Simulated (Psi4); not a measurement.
# BrCl (bromine chloride) at revPBE/def2-TZVPPD

Aim: the vertical electron affinity of BrCl (bromine chloride) at revPBE/def2-TZVPPD, from 2 runs. 

The calculation is run with Psi4 1.11.

10 further runs of the same task are left out: 7 that didn't finish, 3 set aside as unsound or not needed.

**Experimental background.**

From NIST CCCBDB, for the gas: dipole moment 0.52 D.

The results are compared with them further down.

### 1 The system as given

The species is BrCl (2 atoms), meant as a singlet with charge 0. SMILES: `ClBr`. The bond length is the measured one.

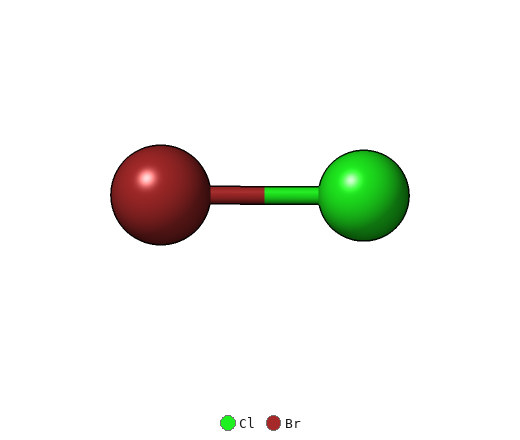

The structure, seen from a chosen angle (chlorine green, bromine red).

### 2 Energy and gradient at revPBE/def2-TZVPPD

Input file run.py:

```python
import psi4

psi4.set_memory('1600 MB')
psi4.set_num_threads(1)
psi4.core.set_output_file('psi4.out', False)

mol = psi4.geometry("""
0 1
Cl     0.000000     0.000000     0.000000
Br     0.000000     0.000000     2.136065
symmetry c1
""")

psi4.set_options({
    'reference': 'rks',
    'puream': True,
    'e_convergence': 1e-09,
    'd_convergence': 1e-08,
    'scf_type': 'pk',
    'dft_radial_points': 99,
    'dft_spherical_points': 590,
})

e_tot = psi4.gradient("revpbe/def2-TZVPPD")
print('gradient / Eh bohr^-1')
print(e_tot.np.round(6))
for k, v in sorted(psi4.core.scalar_variables().items()):
    print(f'{k:45s} {v:18.10f}')
```

The run is started by

```sh
$ python run.py
```

psi4.out:

```text
[...]
  Running in c1 symmetry.
[...]
  Nuclear repulsion =  147.402087646513593
[...]
  Multiplicity = 1
[...]
  Nalpha       = 26
  Nbeta        = 26
[...]
    Number of basis functions: 108
[...]
   @RKS iter   1: -3033.70484964271282   -1.11100e+00   1.47732e-02 ADIIS/DIIS
[...]
   @RKS iter  11: -3034.04803863731149   -1.36424e-12   1.99976e-09 DIIS
[...]
    Orbital Energies [Eh]
    ---------------------
    Doubly Occupied:
       1A   -481.088323     2A   -100.720325     3A    -61.867338
       4A    -55.774674     5A    -55.768093     6A    -55.768093
       7A     -9.219255     8A     -8.462824     9A     -7.040449
      10A     -7.025325    11A     -7.025325    12A     -6.343034
      13A     -6.323104    14A     -6.323104    15A     -2.540954
      16A     -2.535947    17A     -2.535947    18A     -2.521391
      19A     -2.521391    20A     -0.824368    21A     -0.685896
      22A     -0.418586    23A     -0.346109    24A     -0.346109
      25A     -0.258040    26A     -0.258040
[...]
  @RKS Final Energy: -3034.04803863731149
   => Energetics <=
    Nuclear Repulsion Energy =            147.4020876465135927
    One-Electron Energy =               -4510.0409842626522732
    Two-Electron Energy =                1447.8173344397341680
    DFT Exchange-Correlation Energy =    -119.2264764609069658
    Empirical Dispersion Energy =           0.0000000000000000
    VV10 Nonlocal Energy =                  0.0000000000000000
    Total Energy =                      -3034.0480386373114925
[...]
 Multipole Moments:
 ------------------------------------------------------------------------------------
     Multipole            Electronic (a.u.)      Nuclear  (a.u.)        Total (a.u.)
 ------------------------------------------------------------------------------------
 L = 1.  Multiply by 2.5417464519 to convert [e a0] to [Debye]
 Dipole X            :          0.0000000            0.0000000            0.0000000
 Dipole Y            :          0.0000000            0.0000000            0.0000000
 Dipole Z            :          4.3424031           -4.1717849            0.1706182
 Magnitude           :                                                    0.1706182
[...]
  -Total Gradient:
     Atom            X                  Y                   Z
    ------   -----------------  -----------------  -----------------
       1       -0.000000000001    -0.000000000000     0.010047558696
       2        0.000000000001     0.000000000001    -0.010052211694
[...]
```

The script printed:

```text
gradient / Eh bohr^-1
[[-0.       -0.        0.010048]
 [ 0.        0.       -0.010052]]
CURRENT ENERGY                                  -3034.0480386373
CURRENT REFERENCE ENERGY                        -3034.0480386373
DD SOLVATION ENERGY                                 0.0000000000
DFT FUNCTIONAL TOTAL ENERGY                     -3034.0480386373
DFT TOTAL ENERGY                                -3034.0480386373
DFT VV10 ENERGY                                     0.0000000000
DFT XC ENERGY                                    -119.2264764609
GRID ELECTRONS ALPHA                               25.9999997961
GRID ELECTRONS BETA                                25.9999997961
GRID ELECTRONS TOTAL                               51.9999995922
NUCLEAR REPULSION ENERGY                          147.4020876465
ONE-ELECTRON ENERGY                             -4510.0409842627
PCM POLARIZATION ENERGY                             0.0000000000
PE ENERGY                                           0.0000000000
SCF ITERATION ENERGY                            -3034.0480386373
SCF ITERATIONS                                     11.0000000000
SCF TOTAL ENERGY                                -3034.0480386373
TWO-ELECTRON ENERGY                              1447.8173344397
XC GRID RADIAL POINTS                              99.0000000000
XC GRID SPHERICAL POINTS                          590.0000000000
XC GRID TOTAL POINTS                           113686.0000000000
```

Run time: 50 s. Hardware: 1 thread of AMD EPYC, shared host; peak memory 0.59 GiB.

### 3 The doublet anion, same level

Input file job.in:

```
memory 1.6 GB

molecule geom {
  -1 2
  Cl     0.000000     0.000000     0.000000
  Br     0.000000     0.000000     2.136065
  units angstrom
  symmetry c1
}

set globals {
  basis def2-TZVPPD
  reference uks
  puream true
  e_convergence 1e-09
  d_convergence 1e-08
  scf_type pk
  dft_radial_points 99
  dft_spherical_points 590
  maxiter 100
}

E, wfn = gradient('revpbe', return_wfn=True)
print_variables()
```

The run is started by

```sh
$ psi4 -i job.in -o job.out -n 1
```

job.out:

```text
[...]
  Running in c1 symmetry.
[...]
  Nuclear repulsion =  147.402087646513593
[...]
  Multiplicity = 2
[...]
  Nalpha       = 27
  Nbeta        = 26
[...]
    Number of basis functions: 108
[...]
   @UKS iter   1: -3033.58982806138283   -9.95979e-01   1.58503e-02 DIIS/ADIIS
[...]
   @UKS iter  12: -3034.08999582812021   -4.18368e-11   6.13804e-09 DIIS
[...]
   @S^2 Observed:                7.513241182E-01
[...]
    Orbital Energies [Eh]
    ---------------------
    Alpha Occupied:
       1A   -480.822567     2A   -100.451107     3A    -61.602738
       4A    -55.508479     5A    -55.504310     6A    -55.504310
       7A     -8.953439     8A     -8.199867     9A     -6.771760
      10A     -6.761249    11A     -6.761249    12A     -6.075205
      13A     -6.062888    14A     -6.062888    15A     -2.275098
      16A     -2.271841    17A     -2.271841    18A     -2.262648
      19A     -2.262648    20A     -0.578249    21A     -0.443989
      22A     -0.176963    23A     -0.113008    24A     -0.113008
      25A     -0.026144    26A     -0.026144    27A      0.063434
    Alpha Virtual:
[...]
  @UKS Final Energy: -3034.08999582812021
   => Energetics <=
    Nuclear Repulsion Energy =            147.4020876465135927
    One-Electron Energy =               -4523.4744867984154553
    Two-Electron Energy =                1461.4731723288305147
    DFT Exchange-Correlation Energy =    -119.4907690050489038
    Empirical Dispersion Energy =           0.0000000000000000
    VV10 Nonlocal Energy =                  0.0000000000000000
    Total Energy =                      -3034.0899958281202089
[...]
 Multipole Moments:
 ------------------------------------------------------------------------------------
     Multipole            Electronic (a.u.)      Nuclear  (a.u.)        Total (a.u.)
 ------------------------------------------------------------------------------------
 L = 1.  Multiply by 2.5417464519 to convert [e a0] to [Debye]
 Dipole X            :         -0.0000000            0.0000000           -0.0000000
 Dipole Y            :         -0.0000000            0.0000000           -0.0000000
 Dipole Z            :          4.6727135           -4.1717849            0.5009286
 Magnitude           :                                                    0.5009286
[...]
  -Total Gradient:
     Atom            X                  Y                   Z
    ------   -----------------  -----------------  -----------------
       1        0.000000000001     0.000000000000     0.123971788088
       2       -0.000000000003     0.000000000001    -0.123978228512
[...]
```

It took 73 s on 1 thread of AMD EPYC, shared host; peak memory 0.59 GiB.

### 4 Summary of results

At revPBE/def2-TZVPPD:

```
                                         quantity           value
                       singlet BrCl: total energy  -3034.04804 Eh
                      singlet BrCl: dipole moment          0.43 D
                        singlet BrCl: HOMO energy        -7.02 eV
                        singlet BrCl: LUMO energy        -4.33 eV
                      singlet BrCl: HOMO–LUMO gap         2.69 eV
           singlet BrCl: largest force on an atom      0.517 eV/Å
                      doublet anion: total energy  -3034.09000 Eh
doublet anion: HOMO energy (highest over α and β)         1.73 eV
 doublet anion: LUMO energy (lowest over α and β)         2.49 eV
                              doublet anion: ⟨S²⟩           0.751
          doublet anion: largest force on an atom      6.375 eV/Å
vertical electron affinity (to the doublet anion)        1.142 eV
```

**Reading.** At fixed nuclei the extra electron is bound by 1.14 eV (26 kcal/mol). The largest force (singlet BrCl) is 0.52 eV/Å: the shape isn't a stationary point for this species at this level. At revPBE/def2-TZVPPD: The measured dipole moment is 0.52 D (NIST CCCBDB); the computed value is 0.09 D (17 %) too low. The HOMO (doublet anion) lies at positive energy, 1.73 eV, as semi-local functionals often give for anions; only total energies tell whether the electron is bound.
